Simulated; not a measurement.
**Na_Mg in MgO (Fm-3m), charge +1**

Aim: the structure, spin and electronic states of Na_Mg in MgO (Fm-3m) with charge +1. The model is a cell of 54 host atoms with 1 Mg taken out and 1 Na put in.

Method: plane-wave PAW DFT, r2SCAN; relaxation and single points of a defect supercell at fixed charge in a uniform background.

### Step 1. The structure

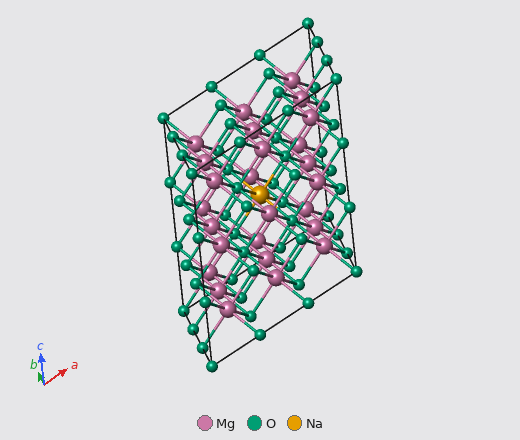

Start, viewed slightly off an axis; magnesium pink, oxygen teal, sodium orange. Bonds to atoms that aren't drawn are left out. Some periodic images of atoms are drawn too.

The cell holds 54 atoms: 26 Mg, 27 O and 1 Na. Its edges and angles: a = 8.925 Å, b = 8.925 Å, c = 8.925 Å, α = 60.0°, β = 60.0°, γ = 60.0°. It derives from MgO (space group Fm-3m). Nearest the centre at fractional (0.667, 0.667, 0.333): Na51 at 0.00 Å, O28 at 2.10 Å, O44 at 2.10 Å, O32 at 2.10 Å, O34 at 2.10 Å, O46 at 2.10 Å, O50 at 2.10 Å, Mg9 at 2.98 Å. The cell carries charge +1.

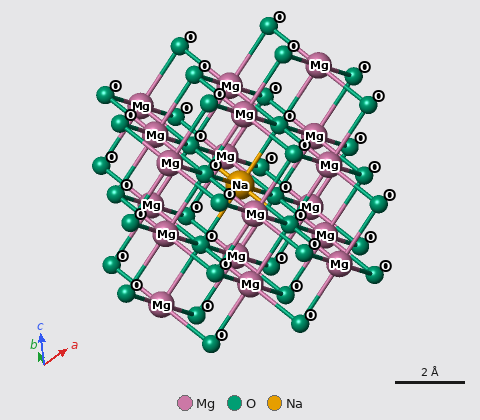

The atoms within 5 Å of the centre.

The host's dielectric constants go in as inputs: 3.24 for the electrons alone, 10.37 with the ions, from a response run on this crystal (DFPT, PBEsol) at that run's own cell.

The cell's shortest repeat is 8.9 Å.

The run is spin-polarised, with the moment locked to 2 μB.

### Step 2. Relaxing the atoms, r2SCAN

Each atom starts 0.05 Å or so off its site in a random direction: a symmetric start keeps its symmetry, and would miss off-centre moves and Jahn–Teller distortions. Forces are taken at one point at (¼, ¼, ¼). The cell holds 1 electron fewer than the neutral one, with a uniform background that keeps it neutral on the whole. The moment is locked at 2 μB to get this spin state; other moments, where tried, are runs of their own.

qp1_M2.relax/input.yaml

```yaml
crystal:
  lattice:
    - [0.0, 6.31124291, 6.31124291]
    - [6.31124291, 0.0, 6.31124291]
    - [6.31124291, 6.31124291, 0.0]
  atoms:
    - { symbol: Mg, position: [0.0, 0.0, 0.0] }
    - { symbol: O, position: [0.16666667, 0.16666667, 0.16666667] }
    - { symbol: Mg, position: [0.0, 0.0, 0.33333333] }
    - { symbol: O, position: [0.16666667, 0.16666667, 0.5] }
    - { symbol: Mg, position: [0.0, 0.0, 0.66666667] }
    - { symbol: O, position: [0.16666667, 0.16666667, 0.83333333] }
    - { symbol: Mg, position: [0.0, 0.33333333, 0.0] }
    - { symbol: O, position: [0.16666667, 0.5, 0.16666667] }
    - { symbol: Mg, position: [0.0, 0.33333333, 0.33333333] }
    - { symbol: O, position: [0.16666667, 0.5, 0.5] }
    - { symbol: Mg, position: [0.0, 0.33333333, 0.66666667] }
    - { symbol: O, position: [0.16666667, 0.5, 0.83333333] }
    - { symbol: Mg, position: [0.0, 0.66666667, 0.0] }
    - { symbol: O, position: [0.16666667, 0.83333333, 0.16666667] }
    - { symbol: Mg, position: [0.0, 0.66666667, 0.33333333] }
    - { symbol: O, position: [0.16666667, 0.83333333, 0.5] }
    - { symbol: Mg, position: [0.0, 0.66666667, 0.66666667] }
    - { symbol: O, position: [0.16666667, 0.83333333, 0.83333333] }
    - { symbol: Mg, position: [0.33333333, 0.0, 0.0] }
    - { symbol: O, position: [0.5, 0.16666667, 0.16666667] }
    - { symbol: Mg, position: [0.33333333, 0.0, 0.33333333] }
    - { symbol: O, position: [0.5, 0.16666667, 0.5] }
    - { symbol: Mg, position: [0.33333333, 0.0, 0.66666667] }
    - { symbol: O, position: [0.5, 0.16666667, 0.83333333] }
    - { symbol: Mg, position: [0.33333333, 0.33333333, 0.0] }
    - { symbol: O, position: [0.5, 0.5, 0.16666667] }
    - { symbol: Mg, position: [0.33333333, 0.33333333, 0.33333333] }
    - { symbol: O, position: [0.5, 0.5, 0.5] }
    - { symbol: Mg, position: [0.33333333, 0.33333333, 0.66666667] }
    - { symbol: O, position: [0.5, 0.5, 0.83333333] }
    - { symbol: Mg, position: [0.33333333, 0.66666667, 0.0] }
    - { symbol: O, position: [0.5, 0.83333333, 0.16666667] }
    - { symbol: Mg, position: [0.33333333, 0.66666667, 0.33333333] }
    - { symbol: O, position: [0.5, 0.83333333, 0.5] }
    - { symbol: Mg, position: [0.33333333, 0.66666667, 0.66666667] }
    - { symbol: O, position: [0.5, 0.83333333, 0.83333333] }
    - { symbol: Mg, position: [0.66666667, 0.0, 0.0] }
    - { symbol: O, position: [0.83333333, 0.16666667, 0.16666667] }
    - { symbol: Mg, position: [0.66666667, 0.0, 0.33333333] }
    - { symbol: O, position: [0.83333333, 0.16666667, 0.5] }
    - { symbol: Mg, position: [0.66666667, 0.0, 0.66666667] }
    - { symbol: O, position: [0.83333333, 0.16666667, 0.83333333] }
    - { symbol: Mg, position: [0.66666667, 0.33333333, 0.0] }
    - { symbol: O, position: [0.83333333, 0.5, 0.16666667] }
    - { symbol: Mg, position: [0.66666667, 0.33333333, 0.33333333] }
    - { symbol: O, position: [0.83333333, 0.5, 0.5] }
    - { symbol: Mg, position: [0.66666667, 0.33333333, 0.66666667] }
    - { symbol: O, position: [0.83333333, 0.5, 0.83333333] }
    - { symbol: Mg, position: [0.66666667, 0.66666667, 0.0] }
    - { symbol: O, position: [0.83333333, 0.83333333, 0.16666667] }
    - { symbol: Na, position: [0.66666667, 0.66666667, 0.33333333] }
    - { symbol: O, position: [0.83333333, 0.83333333, 0.5] }
    - { symbol: Mg, position: [0.66666667, 0.66666667, 0.66666667] }
    - { symbol: O, position: [0.83333333, 0.83333333, 0.83333333] }
  host:
    repeats: [3, 3, 3]
    atoms:
      - { symbol: Mg, position: [0.0, 0.0, 0.0] }
      - { symbol: O, position: [0.5, 0.5, 0.5] }
total_charge: 1
basis:
  ecutwfc: 500
  xc_grid: 2
hamiltonian:
  xc: r2scan
  pseudopotentials: { kind: paw, paw: { folder: soft_1 } }
kpoints:
  mp_grid: { grid: [1, 1, 1], shift: [0.25, 0.25, 0.25] }
magnetization:
  spin_polarized: true
  initial_magnetization: 2
  spin_locking: { lock_magnetization: hard }
scf:
  occupations: { method: fixed }
  max_iter: 100
output:
  forces: true
  charged_corrections:
    epsilon: 3.24
    static_epsilon: 10.37
    defect_position: [0.666667, 0.666667, 0.333333]
relax:
  f_tol: 0.02
  max_steps: 80
  random_displacement: { amplitude: 0.05, seed: 9257 }
checkpoint:
  write: "../qp1_M2.relax.run"
  compress: false
  write_wavefunctions: true
  write_every: 100000
```

Started as:

```
$ dft run input.yaml --threads 4 --pin off --max-ram 7536MiB --backend cpu --events-out ev --progress --plain --runs-dir out
```

Numbers of over 12 decimals in the logs are rounded to 6 here.

The program printed:

```text
[... repeated set-up lines and file paths are left out, and long positions are rounded to six places ...]
Warning: This run holds its total moment fixed (magnetization.spin_locking.lock_magnetization: hard) and mixes its density by anderson or broyden (scf.mixing.algorithm, typed or taken by auto). [...]
Engine: dft, x86_64-unknown-linux-gnu
Pseudopotentials: kind: paw
Pseudopotential: Mg, paw, valence charge 10, recommended cutoff 500 eV (meta_gga), soft_1/Mg.paw
Pseudopotential: O, paw, valence charge 6, recommended cutoff 500 eV (meta_gga), soft_1/O.paw
Pseudopotential: Na, paw, valence charge 9, recommended cutoff 500 eV (meta_gga), soft_1/Na.paw
Functional definition: r2SCAN
  parameter k0 = 0.174
  parameter k1 = 0.065
  parameter a1 = 4.9479
  exchange = r2scan_x(k0 = k0, k1 = k1, a1 = a1)
  correlation = r2scan_c
Crystal: 54 atoms, lattice volume = 502.776 Å³
Basis set: ecut = 500 eV, 12675 PW (Γ), exchange–correlation on 144×144×144 points (8 copies of the dense FFT grid, shifted against one another)
Bands: 270, of which v1, the nominal top of the filled ones, is band 215 counted from 1 (214 counted from 0)
Symmetry: 1 space group operations
k-points: 1
Non-local potential: Mg, projectors of the file, l = 0: 3, l = 1: 2, l = 2: 1
Non-local potential: O, projectors of the file, l = 0: 2, l = 1: 2, l = 2: 1
Non-local potential: Na, projectors of the file, l = 0: 3, l = 1: 2, l = 2: 1
PAW form: soft (Blöchl's): semilocal exchange-correlation on the pseudo side does not see the compensation charge
PAW frozen core: Mg, regenerated for the run's functional (the file was generated under x = pbe(κ = 0.804, μ = 0.219515), c = pbe(β = 0.066725))
PAW frozen core: O, regenerated for the run's functional (the file was generated under x = pbe(κ = 0.804, μ = 0.219515), c = pbe(β = 0.066725))
PAW frozen core: Na, regenerated for the run's functional (the file was generated under x = pbe(κ = 0.804, μ = 0.219515), c = pbe(β = 0.066725))
PAW one-centre angular grid: Mg, 302 points (default); XC on 224 Gauss nodes
PAW one-centre angular grid: O, 302 points (default); XC on 160 Gauss nodes
PAW one-centre angular grid: Na, 302 points (default); XC on 317 of its mesh's 2451 points in the sphere
Initial density: superposition of atomic densities (chi_scale 0.1, normalization cell, long waves kept (reshape's long-wave potential 0.03 eV rms))
Starting moments: Σ|m| = 2 μB on 54 of 54 sites
Initial wavefunctions: pseudopotential atomic-orbital guess
Functional: x = r2scan, c = r2scan; τ floored in thin density (d = 2e-4 eV/Å³)
SCF iter   1: F=—  HF=-67007.921387 eV  |F-HF|=—  |Δ(HF+E_count)|=         —  Δρ=4.72e-2 (↑4.00e-2 ↓4.72e-2)  dr2=2.15e1  dr2_τ=4.35e-1  dr2_m=1.79e-1  M=2.000 μB ∫|m|=2.048 μB  β_m=1.20  ethr=3.10e-3  ⟨swp⟩=4.0  Hψ=1588  notcnv=0  defer=104
preconditioner: auto → Resta (q_TF=auto, 2.658 Å⁻¹)  ε∞=3.0  [insulator: Δε(μ)=0.271 eV  Ē_g=16.947 eV  n_scr=168 (ndim 8)  ℏωp=24.2 eV  f_vac=0.000  ε∞_Penn≈3.0]
spin=Collinear: Resta preconditioning applied to the charge; magnetization (m = ρ↑ − ρ↓) channel mixes plain (no charge-response kernel on spin).
SCF iter   2: F=—  HF=-67012.419966 eV  |F-HF|=—  |Δ(HF+E_count)|=    4.50e0  Δρ=3.05e-2 (↑3.05e-2 ↓2.95e-2)  dr2=1.04e1  dr2_τ=9.98e-2  dr2_m=5.47e-2  M=2.000 μB ∫|m|=2.261 μB  β_m=1.20  ethr=3.10e-3  ⟨swp⟩=3.0  Hψ=1010  notcnv=0  defer=106  κ⁻¹=1.0e0(r=1)
SCF iter   3: F=—  HF=-67015.609469 eV  |F-HF|=—  |Δ(HF+E_count)|=    3.19e0  Δρ=1.51e-2 (↑1.30e-2 ↓1.51e-2)  dr2=2.64e0  dr2_τ=3.85e-2  dr2_m=4.41e-2  M=2.000 μB ∫|m|=2.312 μB  β_m=1.20  ethr=2.43e-3  ⟨swp⟩=2.0  Hψ=827  notcnv=0  defer=103  κ⁻¹=2.1e-1(r=2)
SCF iter   4: F=—  HF=-67017.087626 eV  |F-HF|=—  |Δ(HF+E_count)|=    1.48e0  Δρ=1.04e-2 (↑5.99e-3 ↓1.04e-2)  dr2=8.10e-1  dr2_τ=2.80e-2  dr2_m=1.27e-1  M=2.000 μB ∫|m|=2.307 μB  β_m=1.20  ethr=6.14e-4  ⟨swp⟩=2.5  Hψ=842  notcnv=0  defer=106  κ⁻¹=1.7e-1(r=3)
SCF iter   5: F=—  HF=-67017.366148 eV  |F-HF|=—  |Δ(HF+E_count)|=   2.79e-1  Δρ=4.90e-3 (↑4.10e-3 ↓4.90e-3)  dr2=2.39e-1  dr2_τ=4.94e-3  dr2_m=6.92e-3  M=2.000 μB ∫|m|=2.289 μB  β_m=1.20  ethr=1.88e-4  ⟨swp⟩=2.0  Hψ=535  notcnv=0  defer=106  κ⁻¹=1.8e-2(r=4)
SCF iter   6: F=—  HF=-67017.458663 eV  |F-HF|=—  |Δ(HF+E_count)|=   9.25e-2  Δρ=5.02e-3 (↑2.46e-3 ↓5.02e-3)  dr2=2.22e-1  dr2_τ=4.23e-3  dr2_m=2.05e-2  M=2.000 μB ∫|m|=2.295 μB  β_m=1.20  ethr=5.55e-5  ⟨swp⟩=2.0  Hψ=782  notcnv=0  defer=106  κ⁻¹=6.0e-3(r=5)
SCF iter   7: F=—  HF=-67017.466518 eV  |F-HF|=—  |Δ(HF+E_count)|=   7.85e-3  Δρ=2.04e-3 (↑1.74e-3 ↓2.04e-3)  dr2=3.48e-2  dr2_τ=7.89e-4  dr2_m=2.23e-3  M=2.000 μB ∫|m|=2.286 μB  β_m=1.20  ethr=5.16e-5  ⟨swp⟩=2.0  Hψ=532  notcnv=0  defer=106  κ⁻¹=3.8e-3(r=6)
SCF iter   8: F=—  HF=-67017.479002 eV  |F-HF|=—  |Δ(HF+E_count)|=   1.25e-2  Δρ=1.73e-3 (↑6.68e-4 ↓1.73e-3)  dr2=2.68e-2  dr2_τ=5.10e-4  dr2_m=2.71e-3  M=2.000 μB ∫|m|=2.285 μB  β_m=1.20  ethr=8.10e-6  ⟨swp⟩=2.0  Hψ=825  notcnv=0  defer=106  κ⁻¹=1.2e-3(r=7)
SCF iter   9: F=—  HF=-67017.481937 eV  |F-HF|=—  |Δ(HF+E_count)|=   2.93e-3  Δρ=4.05e-4 (↑3.01e-4 ↓4.05e-4)  dr2=1.45e-3  dr2_τ=3.78e-5  dr2_m=8.61e-5  M=2.000 μB ∫|m|=2.283 μB  β_m=1.20  ethr=6.22e-6  ⟨swp⟩=2.0  Hψ=530  notcnv=0  defer=106  κ⁻¹=1.5e-4(r=8)
SCF iter  10: F=—  HF=-67017.483650 eV  |F-HF|=—  |Δ(HF+E_count)|=   1.71e-3  Δρ=2.32e-4 (↑2.05e-4 ↓2.32e-4)  dr2=3.56e-4  dr2_τ=1.61e-5  dr2_m=2.28e-5  M=2.000 μB ∫|m|=2.284 μB  β_m=1.20  ethr=3.36e-7  ⟨swp⟩=2.0  Hψ=914  notcnv=0  defer=101  κ⁻¹=9.6e-5(r=8)
SCF iter  11: F=—  HF=-67017.484338 eV  |F-HF|=—  |Δ(HF+E_count)|=   6.88e-4  Δρ=1.38e-4 (↑1.29e-4 ↓1.38e-4)  dr2=1.30e-4  dr2_τ=5.45e-6  dr2_m=3.26e-6  M=2.000 μB ∫|m|=2.284 μB  β_m=1.20  ethr=8.28e-8  ⟨swp⟩=2.0  Hψ=737  notcnv=0  defer=104  κ⁻¹=2.0e-5(r=8)
SCF iter  12: F=—  HF=-67017.484644 eV  |F-HF|=—  |Δ(HF+E_count)|=   3.06e-4  Δρ=9.23e-5 (↑6.73e-5 ↓9.23e-5)  dr2=6.19e-5  dr2_τ=2.16e-6  dr2_m=4.93e-6  M=2.000 μB ∫|m|=2.283 μB  β_m=1.20  ethr=3.03e-8  ⟨swp⟩=2.0  Hψ=873  notcnv=0  defer=106  κ⁻¹=2.9e-5(r=8)
SCF iter  13: F=—  HF=-67017.484726 eV  |F-HF|=—  |Δ(HF+E_count)|=   8.15e-5  Δρ=3.01e-5 (↑2.40e-5 ↓3.01e-5)  dr2=6.62e-6  dr2_τ=2.21e-7  dr2_m=3.81e-7  M=2.000 μB ∫|m|=2.283 μB  β_m=1.20  ethr=2.33e-9  ⟨swp⟩=2.0  Hψ=1799  notcnv=0  κ⁻¹=8.7e-6(r=8)
SCF iter  14: F=-67017.484733 eV  HF=-67017.484730 eV  |F-HF|=3.04e-6  |Δ(HF+E_count)|=   4.21e-6  Δρ=1.45e-5 (↑1.42e-5 ↓1.45e-5)  dr2=1.83e-6  dr2_τ=5.03e-8  dr2_m=7.27e-8  M=2.000 μB ∫|m|=2.283 μB  ethr=1.54e-9  ⟨swp⟩=3.0  Hψ=1124  notcnv=0
SCF 1 converged in 14 iterations: F = -67017.484733 eV  dr2 = 1.83e-6
[...]
SCF iter   6: F=—  HF=-67018.670987 eV  |F-HF|=—  |Δ(HF+E_count)|=   5.90e-4  Δρ=2.11e-5 (↑2.01e-5 ↓2.11e-5)  dr2=5.88e-6  dr2_τ=1.29e-7  dr2_m=2.72e-7  M=2.000 μB ∫|m|=2.288 μB  β_m=1.20  ethr=1.09e-8  ⟨swp⟩=2.0  Hψ=839  notcnv=0  defer=97  κ⁻¹=1.4e-3(r=5)
SCF iter   7: F=—  HF=-67018.670990 eV  |F-HF|=—  |Δ(HF+E_count)|=   2.79e-6  Δρ=1.94e-5 (↑1.20e-5 ↓1.94e-5)  dr2=3.56e-6  dr2_τ=6.45e-8  dr2_m=2.63e-7  M=2.000 μB ∫|m|=2.288 μB  β_m=1.20  ethr=1.37e-9  ⟨swp⟩=2.0  Hψ=867  notcnv=0  defer=97  κ⁻¹=3.0e-4(r=6)
SCF iter   8: F=—  HF=-67018.670990 eV  |F-HF|=—  |Δ(HF+E_count)|=   1.08e-7  Δρ=1.08e-5 (↑1.02e-5 ↓1.08e-5)  dr2=1.12e-6  dr2_τ=1.74e-8  dr2_m=1.85e-8  M=2.000 μB ∫|m|=2.288 μB  β_m=1.20  ethr=8.27e-10  ⟨swp⟩=1.0  Hψ=443  notcnv=0  defer=97  κ⁻¹=6.0e-5(r=7)
SCF iter   9: F=—  HF=-67018.670990 eV  |F-HF|=—  |Δ(HF+E_count)|=   4.82e-7  Δρ=9.69e-6 (↑5.95e-6 ↓9.69e-6)  dr2=8.97e-7  dr2_τ=1.63e-8  dr2_m=5.67e-8  M=2.000 μB ∫|m|=2.288 μB  β_m=1.20  ethr=2.61e-10  ⟨swp⟩=2.5  Hψ=605  notcnv=0  defer=97  κ⁻¹=1.8e-5(r=8)
SCF iter  10: F=—  HF=-67018.670990 eV  |F-HF|=—  |Δ(HF+E_count)|=   1.37e-7  Δρ=3.31e-6 (↑1.96e-6 ↓3.31e-6)  dr2=1.06e-7  dr2_τ=2.26e-9  dr2_m=7.15e-9  M=2.000 μB ∫|m|=2.288 μB  β_m=1.20  ethr=2.09e-10  ⟨swp⟩=2.0  Hψ=614  notcnv=0  defer=97  κ⁻¹=4.9e-5(r=8)
SCF iter  11: F=—  HF=-67018.670990 eV  |F-HF|=—  |Δ(HF+E_count)|=   1.80e-8  Δρ=1.15e-6 (↑9.23e-7 ↓1.15e-6)  dr2=1.35e-8  dr2_τ=4.35e-10  dr2_m=9.63e-10  M=2.000 μB ∫|m|=2.288 μB  β_m=1.20  ethr=2.33e-11  ⟨swp⟩=3.0  Hψ=1187  notcnv=0  κ⁻¹=7.4e-5(r=8)
SCF iter  12: F=-67018.670990 eV  HF=-67018.670990 eV  |F-HF|=4.25e-9  |Δ(HF+E_count)|=   5.15e-9  Δρ=6.79e-7 (↑6.28e-7 ↓6.79e-7)  dr2=4.73e-9  dr2_τ=1.23e-10  dr2_m=5.88e-11  M=2.000 μB ∫|m|=2.288 μB  ethr=3.15e-12  ⟨swp⟩=2.0  Hψ=978  notcnv=0
SCF 5 converged in 12 iterations: F = -67018.670990 eV  dr2 = 4.73e-9
relax step   5: F+E_penalty+E_count = -67018.67099028 eV  Δ(F+E_penalty+E_count) = -2.757e-3 eV  max|allowed force component| = 9.606e-3 eV/Å  Δτ_max = 0.0049 Å  (12 SCF iters, accepted)
NSCF: frozen V_eff on 1 k-points
the band table was solved once a step of the walk had ended and its energy, with any forces and stress, was formed, with the checks that follow a solve (2177 applications of the Hamiltonian). They found nothing against the state; [...]
iter 1 solved again at ethr=1.10e-12 eV; its pass at ethr=3.10e-3 eV (dr2=4.72e-9 eV) is discarded
SCF iter   1: F=—  HF=-67018.670990 eV  |F-HF|=—  |Δ(HF+E_count)|=         —  Δρ=6.79e-7 (↑6.28e-7 ↓6.79e-7)  dr2=4.73e-9  dr2_τ=1.24e-10  dr2_m=5.95e-11  M=2.000 μB ∫|m|=2.288 μB  β_m=1.20  ethr=1.10e-12  ⟨swp⟩=2.5  Hψ=1991  notcnv=0
SCF iter   2: F=-67018.670990 eV  HF=-67018.670990 eV  |F-HF|=2.85e-9  |Δ(HF+E_count)|=   2.40e-9  Δρ=4.65e-7 (↑4.58e-7 ↓4.65e-7)  dr2=2.26e-9  dr2_τ=6.32e-11  dr2_m=1.88e-11  M=2.000 μB ∫|m|=2.288 μB  ethr=1.10e-12  ⟨swp⟩=2.0  Hψ=978  notcnv=0
SCF 6 converged in 2 iterations: F = -67018.670990 eV  dr2 = 2.26e-9
NSCF: frozen V_eff on 1 k-points
the band table was solved once a step of the walk had ended and its energy, with any forces and stress, was formed, with the checks that follow a solve (1565 applications of the Hamiltonian). They found nothing against the state; [...]
SCF converged after 2 iterations
Stability not checked: this state was not tested for a lower state beside it, because the mixer in use, unlike msr1, does not test its closes by its own steps (another_mixer; see scf.mixing.algorithm and scf.lower_state_search)
Magnetization: 2.0000 μB (216.0000 up, 214.0000 down)
Absolute magnetization: 2.2879 μB (∫|ρ↑−ρ↓|, with the PAW one-centre terms)
Spin contamination: 0.0029 ħ² per cell (⟨S²⟩ above its minimum at these occupations)
Per-site moments (μB) at R_I (Å): [(-0.00038431, 0.831772), (0.077882, 0.866838), (-0.000690005, 0.866783), [... 51 left out ...]
Free energy (F): -67018.670990 eV
Harris-Foulkes:  -67018.670990 eV  (|F-HF|=2.85e-9)
Internal energy: -67018.670990 eV  (E = F + TS)
E sigma→0 (E₀):  -67018.670990 eV
Fermi energy:    7.400047 (↑ 7.400047, ↓ 7.384467) eV
--- Per-component energies (eV) ---
  E_band       = -8328.401394
  E_kinetic    = 6629.080553
  E_local      = -45555.151248  (includes V_loc(G=0)·N_el)
  E_nonlocal   = 6746.052998
  E_hartree    = 15139.207418
  E_xc         = -2662.054747
  E_vxc        = -3837.238835  (∫ρ·V_xc dr)
  E_paw        = -12660.684692  (= ΣΔE_a)
  E_vpaw       = -2836.305322  (= ΣTr[D̂ρ^β])
  E_aug_tail   = 0.007603  (compensation charges beyond the density's cutoff)
  E_vtau       = 246.737968  (kinetic-family band-sum trace: ∫τ·v_τ [+ j·A + Jᵃ·Aᵃ] dr)
  E_ewald      = -34653.558788
  E_core_change = -1.570087  (= ΣΔE_core)
  E_smearing   = -0.000000  (= −TS)
  E_closure    = 0.000000  (closes the sum)
  E_deformation_potential = 18.310815  (in the stress; not in F)
  Σ components = -67018.670990   (vs F -67018.670990, Δ=0.00e0)
--- Forces (eV/Å), atoms counted from 1 ---
  atom   1  Mg    -0.00365607    -0.00253642    -0.00557766
  atom   2  O     -0.00346651    -0.00530309    -0.00305598
  [... 25 atoms left out ...]
  atom  28  O     -0.00113359    -0.00624325     0.00256235
  [... 3 atoms left out ...]
  atom  32  O     -0.00032562     0.00023383    -0.00539084
  [... 1 atom left out ...]
  atom  34  O      0.00040348     0.00038175     0.00088074
  atom  35  Mg     0.00030874    -0.00287889     0.00246162
  [... 8 atoms left out ...]
  atom  44  O     -0.00026874    -0.00287405    -0.00341614
  [... 1 atom left out ...]
  atom  46  O     -0.00024233    -0.00581016     0.00602616
  atom  47  Mg     0.00029090     0.00408556    -0.00004876
  [... 2 atoms left out ...]
  atom  50  O      0.00310188     0.00382310    -0.00094482
  atom  51  Na    -0.00090560     0.00102091     0.00018908
  [... 1 atom left out ...]
  atom  53  Mg     0.00490892     0.00435536     0.00451552
  [... 1 atom left out ...]
  max |Σ_I F_I| component: 4.07e-2 eV/Å
--- Charged-cell corrections in eV (Makov–Payne, q = +1.000 e, ε = 10.370) ---
  F (periodic)     = -67018.670990  (uncorrected; the corrections below are reported, never added to it)
  E_corr1          = +0.252188  (monopole, q²α_M/2εL)
  F Makov-Payne    = -67018.418802  (F + E_corr1; no measured alignment; for a localised charge, not one spread in a band: unchecked)
  no potential alignment in this run, which stands beside a crystal: run the host's input off dft write-host-input, and read the two finished runs by dft place-levels (neither reads a slab, a wire or a sheet, whose cell leaves a vacuum)
--- Band table (eV) ---
  k-point 0 ↑: bands = ["-67.3390", "-67.3383", "-67.3367", "-67.3361", [... 262 left out ...] "21.1397", "21.3233", "21.4272", "21.4654"]
  k-point 0 ↓: bands = ["-67.3396", "-67.3390", "-67.3374", "-67.3368", [... 262 left out ...] "21.2217", "21.3626", "21.4707", "21.5189"]
--- Relaxed structure (5 steps of the walk, 5 accepted, 0 SCFs on fresh bases) ---
  F+E_penalty+E_count = -67018.67099028 eV   max|allowed force component| = 9.606e-3 eV/Å
  atoms:
    - { symbol: Mg, position: [0.000142, 0.002249, -0.000654] }
    - { symbol: O, position: [0.165598, 0.167662, 0.166635] }
    [... 25 atoms left out ...]
    - { symbol: O, position: [0.490734, 0.492681, 0.508394] }
    [... 3 atoms left out ...]
    - { symbol: O, position: [0.490746, 0.842762, 0.158315] }
    [... 1 atom left out ...]
    - { symbol: O, position: [0.490438, 0.842436, 0.508075] }
    - { symbol: Mg, position: [0.333798, 0.667557, 0.665006] }
    [... 8 atoms left out ...]
    - { symbol: O, position: [0.840680, 0.492782, 0.158384] }
    [... 1 atom left out ...]
    - { symbol: O, position: [0.840352, 0.492428, 0.508175] }
    - { symbol: Mg, position: [0.665478, 0.335898, 0.664936] }
    [... 2 atoms left out ...]
    - { symbol: O, position: [0.840392, 0.842507, 0.158032] }
    - { symbol: Na, position: [0.665513, 0.667638, 0.333224] }
    [... 1 atom left out ...]
    - { symbol: Mg, position: [0.665459, 0.667522, 0.665619] }
    [... 1 atom left out ...]
```

Elapsed: 2.4 min, on 4 threads of Intel Xeon Platinum 8375C at 2.90GHz (Ice Lake), shared host; peak memory 2.5 GiB; 8.3 min of CPU time.

(Part 1 of 2 ends here.)

[Logs are printed without paths, hosts, clocks, repeated set-up lines and the standing remarks that a program may print on its own settings, such as how far it seeks lower states.]

[Hosts, paths, dates, database ids (printed as entryN), source tags and the programs' standing remarks are cut or masked in the printed files.]

[A defect's name tells the site on which it was built; relaxed atoms can leave that site.]

[For some hosts the program warned that the k-mesh of the response run may be too coarse for force constants and the static dielectric constant; such warnings are not shown here.]
